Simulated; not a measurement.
## Run report: Si, single-point calculation (part 1 of 2)

The run: single-point calculation of Si (slab, 26 atoms in the cell). Method and program: DFT r2SCAN, scalar-relativistic, plane waves, PAW, no spin polarisation.

The structure derives from a Materials Project entry. It belongs to a series of runs on one base structure; here: repeats removed: -2. Figures and captions count atoms from 1; the log counts them from 0 in places.

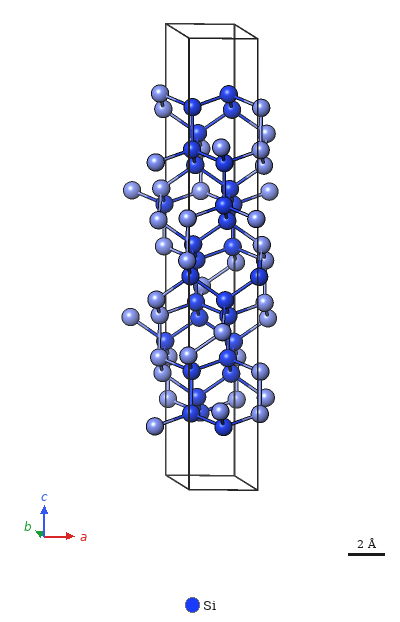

Fig. 1: The input geometry (ball-and-stick view of the cell of the calculation, with the vacuum cut short, seen slightly off an axis; neighbours outside the cell are drawn fainter). An atom can appear more than once, as a periodic image. Near neighbours in the periodic cell (some may lie outside the picture): Si has 3 Si at 2.35 to 2.37 Å; Si has 4 Si at 2.35 to 2.37 Å.

### The input
```yaml
crystal:
  lattice:
    - [3.8319083593, 0.0, 0.0]
    - [-1.9159541796, 7.1576058301, 0.0]
    - [0.0, 0.0, 33.2508974524]
  atoms:
    - { symbol: Si, position: [0.5110620665, 0.0221241331, 0.2255578217] }
    - { symbol: Si, position: [0.0964175084, 0.1928350168, 0.2438757665] }
    - { symbol: Si, position: [0.3643307709, 0.7286615418, 0.2586137224] }
    - { symbol: Si, position: [0.850628379, 0.701256758, 0.2992476011] }
    - { symbol: Si, position: [0.1185416415, 0.2370832829, 0.313985557] }
    - { symbol: Si, position: [0.7038970833, 0.4077941666, 0.3323035018] }
    - { symbol: Si, position: [0.9718103458, 0.9436206916, 0.3470414577] }
    - { symbol: Si, position: [0.4581079539, 0.9162159078, 0.3876753364] }
    - { symbol: Si, position: [0.7260212164, 0.4520424328, 0.4024132923] }
    - { symbol: Si, position: [0.3113766583, 0.6227533165, 0.4207312371] }
    - { symbol: Si, position: [0.5792899207, 0.1585798415, 0.435469193] }
    - { symbol: Si, position: [0.0655875288, 0.1311750577, 0.4761030717] }
    - { symbol: Si, position: [0.3335007913, 0.6670015827, 0.4908410276] }
    - { symbol: Si, position: [0.9188562332, 0.8377124664, 0.5091589724] }
    - { symbol: Si, position: [0.1867694957, 0.3735389913, 0.5238969283] }
    - { symbol: Si, position: [0.6730671038, 0.3461342075, 0.564530807] }
    - { symbol: Si, position: [0.9409803663, 0.8819607325, 0.5792687629] }
    - { symbol: Si, position: [0.5263358081, 0.0526716162, 0.5975867077] }
    - { symbol: Si, position: [0.7942490706, 0.5884981412, 0.6123246636] }
    - { symbol: Si, position: [0.2805466787, 0.5610933574, 0.6529585423] }
    - { symbol: Si, position: [0.5484599412, 0.0969198824, 0.6676964982] }
    - { symbol: Si, position: [0.133815383, 0.2676307661, 0.686014443] }
    - { symbol: Si, position: [0.4017286455, 0.8034572911, 0.7007523989] }
    - { symbol: Si, position: [0.8880262536, 0.7760525073, 0.7413862776] }
    - { symbol: Si, position: [0.1559395161, 0.3118790322, 0.7561242335] }
    - { symbol: Si, position: [0.741294958, 0.482589916, 0.7744421783] }
basis:
  ecutwfc: 500
kpoints:
  mp_grid: { grid: [7, 4, 1] }
hamiltonian:
  xc: r2scan
scf:
  occupations: { method: gaussian, width: 0.05 }
output:
  forces: true
  stress: true
  eigenvalues: true
  write_density: true
  write_potential: true
  elf: true
  volumetric_format: npy
efield:
  axis: 3
  dipole_correction: true
  ramp_width: 0.04
```

Run on 2 threads of Intel Xeon (Granite Rapids), 192 GiB of memory available, shared host.

Launch command:
```bash
dft run input.yaml --threads 2 --pin off --max-ram 5120MiB --backend cpu --events-out ev --progress --plain --runs-dir out
```

### What the program printed
```
Warning: crystal.symmetry: narrowed to the stabiliser of the k-point mesh — unitary ops 2 → 1; excluded 1 operation that carries a point of the 7×4×1 mesh (shift [0, 0, 0]) off the mesh (the run samples exactly the mesh kpoints.mp_grid names, as under crystal.symmetry.detect: false, and its converged state has the mesh's symmetry, not the crystal's; ε∞, the Born charges and the force constants of a linear response (`dielectric:` by the response, `phonons.method: dfpt`) are averaged over those of the crystal's operations that the state keeps within a tolerance, where `mesh_tensors`, `unaveraged_element` or `gamma_mean_max_change_ev_ang2` stands beside them; a row that `dielectric.field_direction` solves alone is averaged likewise, with nothing beside; a Γ-centred mesh of equal divisions is mapped onto itself by every operation and keeps the whole group, as does a half-shifted one under kpoints.further_shifts: images)
Engine: dft, x86_64-unknown-linux-gnu
Pseudopotentials: kind: paw
Pseudopotential: Si, paw, valence charge 4, recommended cutoff 500 eV (meta_gga), Si.paw
Functional definition: r2SCAN
  parameter k0 = 0.174
  parameter k1 = 0.065
  parameter a1 = 4.9479
  exchange = r2scan_x(k0 = k0, k1 = k1, a1 = a1)
  correlation = r2scan_c
Crystal: 26 atoms, lattice volume = 911.982 Å³
Basis set: ecut = 500 eV, 23049 PW (Γ), exchange–correlation on 120×240×972 points (64 copies of the dense FFT grid, shifted against one another)
Bands: 78, of which v1, the nominal top of the filled ones, is band 52 counted from 1 (51 counted from 0)
Symmetry: 1 space group operations
k-points: 15 of 28 (time reversal used)
Non-local potential: Si, projectors of the file, l = 0: 2, l = 1: 2, l = 2: 2
PAW form: soft (Blöchl's): semilocal exchange-correlation on the pseudo side does not see the compensation charge
PAW frozen core: Si, regenerated for the run's functional (the file was generated under x = pbe(κ = 0.804, μ = 0.2195149727645171), c = pbe(β = 0.06672455060314922))
PAW one-centre angular grid: Si, 302 points (default); XC on 160 Gauss nodes
Initial density: superposition of atomic densities (neutral atoms: chi_scale 0, normalization atom), corrected by the library's trained network
Initial wavefunctions: pseudopotential atomic-orbital guess
Functional: x = r2scan, c = r2scan; τ floored in thin density (d = 2e-4 eV/Å³)
SCF iter   1: F=—  HF=-16608.568597 eV  |F-HF|=—  |Δ(HF+E_count)|=         —  Δρ=3.45e-3  dr2=1.27e-1  dr2_τ=1.41e-1  ethr=1.77e-3  p=0.000 e·Å  D=1.23e-12 V/Å  ΔV_dip=-0.00 eV  dr2_dipole=2.10e-7  V_vac-E_F(+/−)=4.84/4.84 eV  ⟨swp⟩=8.5  Hψ=6851  notcnv=0  defer=117
efield: sawtooth ramp at fractional position 0.9800 (placed from the atoms, in the widest stretch of the axis that holds none; the zero of the levels goes with the place), width 0.0400; the density the first Hamiltonian is built on has a dipole p = 0.000 e·Å; the dipole correction subtracts the counter field D = 1.23e-12 V/Å, which shifts the + side's vacuum level by -0.00 eV against the − side's; the planar-averaged density in the ramp window peaks in size at 2.1e-5 e/Å³
preconditioner: auto → LDOS  [metal: Δε(μ)=0.034 eV  Ē_g=7.992 eV  σ=0.050 eV  W_gap=0.37  n_scr=104 (ndim 8)  ℏωp=12.5 eV  f_vac=0.361  D(μ)=4.48/eV (n_scr^D=14)  β→1.0]
SCF iter   2: F=—  HF=-16608.769739 eV  |F-HF|=—  |Δ(HF+E_count)|=   2.01e-1  Δρ=1.04e-3  dr2=3.74e-2  dr2_τ=1.63e-4  ethr=1.22e-4  p=-0.000 e·Å  D=-4.99e-6 V/Å  ΔV_dip=0.00 eV  dr2_dipole=2.12e-7  V_vac-E_F(+/−)=4.94/4.94 eV  ⟨swp⟩=2.5  Hψ=2147  notcnv=0  defer=305
SCF iter   3: F=—  HF=-16608.767849 eV  |F-HF|=—  |Δ(HF+E_count)|=   1.89e-3  Δρ=6.25e-4  dr2=1.94e-2  dr2_τ=6.79e-5  ethr=3.60e-5  p=-0.000 e·Å  D=-2.65e-7 V/Å  ΔV_dip=0.00 eV  dr2_dipole=1.06e-7  V_vac-E_F(+/−)=4.97/4.97 eV  ⟨swp⟩=2.0  Hψ=1566  notcnv=0  defer=305
SCF iter   4: F=—  HF=-16608.765324 eV  |F-HF|=—  |Δ(HF+E_count)|=   2.52e-3  Δρ=2.50e-4  dr2=1.79e-3  dr2_τ=4.82e-6  ethr=1.87e-5  p=0.000 e·Å  D=3.52e-6 V/Å  ΔV_dip=-0.00 eV  dr2_dipole=2.82e-11  V_vac-E_F(+/−)=4.97/4.97 eV  ⟨swp⟩=2.0  Hψ=1308  notcnv=0  defer=305
SCF iter   5: F=—  HF=-16608.765115 eV  |F-HF|=—  |Δ(HF+E_count)|=   2.09e-4  Δρ=7.85e-5  dr2=2.25e-4  dr2_τ=6.62e-7  ethr=1.72e-6  p=0.000 e·Å  D=1.40e-6 V/Å  ΔV_dip=-0.00 eV  dr2_dipole=2.09e-9  V_vac-E_F(+/−)=4.97/4.97 eV  ⟨swp⟩=2.0  Hψ=1590  notcnv=0  defer=305
SCF iter   6: F=—  HF=-16608.765120 eV  |F-HF|=—  |Δ(HF+E_count)|=   4.88e-6  Δρ=3.41e-5  dr2=3.14e-5  dr2_τ=1.44e-7  ethr=2.16e-7  p=0.000 e·Å  D=7.28e-8 V/Å  ΔV_dip=-0.00 eV  dr2_dipole=6.90e-11  V_vac-E_F(+/−)=4.98/4.98 eV  ⟨swp⟩=2.1  Hψ=1509  notcnv=0  defer=305
SCF iter   7: F=—  HF=-16608.765478 eV  |F-HF|=—  |Δ(HF+E_count)|=   3.58e-4  Δρ=1.85e-5  dr2=1.12e-5  dr2_τ=5.50e-8  ethr=3.02e-8  p=0.000 e·Å  D=1.61e-7 V/Å  ΔV_dip=-0.00 eV  dr2_dipole=5.05e-11  V_vac-E_F(+/−)=4.98/4.98 eV  ⟨swp⟩=2.1  Hψ=1813  notcnv=0  defer=305
SCF iter   8: F=—  HF=-16608.765479 eV  |F-HF|=—  |Δ(HF+E_count)|=   8.64e-7  Δρ=6.10e-6  dr2=7.07e-7  dr2_τ=4.21e-9  ethr=1.08e-8  p=0.000 e·Å  D=1.46e-7 V/Å  ΔV_dip=-0.00 eV  dr2_dipole=1.12e-11  V_vac-E_F(+/−)=4.98/4.98 eV  ⟨swp⟩=2.0  Hψ=1463  notcnv=0  defer=305
SCF iter   9: F=-16608.765480 eV  HF=-16608.765480 eV  |F-HF|=5.47e-8  |Δ(HF+E_count)|=   6.60e-7  Δρ=2.04e-6  dr2=7.27e-8  dr2_τ=5.00e-10  ethr=9.62e-11  p=-0.000 e·Å  D=-2.05e-9 V/Å  ΔV_dip=0.00 eV  dr2_dipole=5.44e-12  V_vac-E_F(+/−)=4.98/4.98 eV  ⟨swp⟩=23.4  Hψ=12638  notcnv=0
SCF 1 converged in 9 iterations: F = -16608.765480 eV  dr2 = 7.27e-8
  greatest PAW one-centre occupation: 0.662 electrons in one spin orbital (limit 2), on the Si atom at site 25 (counted from 0), in its partial waves of l = 0
WARN: The output density's exchange-correlation potential varies sharply where the density is thin. Do not read a vacuum level from v_tot or v_xc, or from such a field of the output density. On a cell that repeats whose density bears no net charge and no dipole along the vacuum's axis use v_es (v_loc + v_h of the components); under efield.dipole_correction with no amplitude use v_es + v_field, which holds any external_charges[].barrier, or the levels of the report's work_function block, which leave it out; under a non-zero efield.amplitude the vacuum is tilted and has no level; on a cell that repeats and bears such a dipole with no correction it is tilted too, and efield.dipole_correction with no amplitude gives each side of its ramp a level where efield: is served; in a cell that repeats whose density bears a net charge (total_charge, or a fill off its count) it is curved and has none; of a slab under crystal.periodic whose density bears no net charge use v_es, which has a level on each side, short of where the two are joined; of another it falls or rises all the way out and has none; of a slab beside external_charges read slab_vacuum_level instead, which it has where they leave it neutral. The grid or the basis barely resolves most such structure, and the values can differ between equally converged runs; as a rule a tighter scf.convergence.dr2_threshold does not remove it. Where the density itself ripples (under the LDA too) a higher basis.ecutwfc lessens it. The files hold the spikes' plane waves up to the density's cutoff. Files: v_tot_of_output_density and the like, and their columns of v_z.tsv (output.write_potential); v_xc_of_output_density and the like, and their columns of v_comp_z.tsv (output.write_potential_components). Measured: with its Gaussian average of σ = 0.25 Å subtracted twice, the exchange-correlation potential is over 0.1 eV at 2354 of the grid points where the equally averaged density (valence and model cores) is under 1e-3 e/Å³, and 0.519 eV at the most among them, at an averaged density of 9.5e-4 e/Å³. The input density's (outcome.potential() and, of a run that writes arrays, v_tot and v_xc) is over 0.1 eV, so measured, at 2013 points of its own thin density, 0.520 eV at the most. See output.write_potential in the manual, Limitations
SCF converged after 9 iterations
Free energy (F): -16608.765480 eV
Harris-Foulkes:  -16608.765480 eV  (|F-HF|=5.47e-8)
Internal energy: -16608.760270 eV  (E = F + TS)
E sigma→0 (E₀):  -16608.762875 eV
Entropy (-TS):   -0.005210 eV (-0.200 meV/atom)
Fermi energy:    1.425353 eV
Dipole field:    D = 0.000001 V/Å  (p = 0.000007 e·Å, saw-weighted, corrected)
Work function:   Φ+ = 4.9782 eV   Φ− = 4.9783 eV
Levels:          The Fermi level and band energies are counted from a zero that moves with the ramp; work functions are not
--- Per-component energies (eV) ---
  E_band       = -394.271350
  E_kinetic    = 1034.128806
  E_local      = -35959.809632  (includes V_loc(G=0)·N_el)
  E_nonlocal   = 648.046540
  E_hartree    = 17587.672831
  E_xc         = -1329.191612
  E_vxc        = -1280.755276  (∫ρ·V_xc dr)
  E_paw        = -13504.865540  (= ΣΔE_a)
  E_vpaw       = -62.513426  (= ΣTr[D̂ρ^β])
  E_aug_tail   = 0.000114  (compensation charges beyond the density's cutoff)
  E_vtau       = 51.275834  (kinetic-family band-sum trace: ∫τ·v_τ [+ j·A + Jᵃ·Aᵃ] dr)
  E_efield     = 0.000000  (sawtooth field / dipole correction)
  E_vefield    = 0.000000  (∫n·V_field dr)
  E_ewald      = 14917.245480
  E_core_change = -1.987258  (= ΣΔE_core)
  E_smearing   = -0.005210  (= −TS)
  E_closure    = 0.000000  (closes the sum)
  Σ components = -16608.765480   (vs F -16608.765480, Δ=0.00e0)
```

Timing: the r2SCAN single point behind this (26 atoms in its input) took 92 s (wall time) on 2 threads of Intel Xeon 6975P-C (Granite Rapids). The machine was shared with other jobs. The program was a development build.
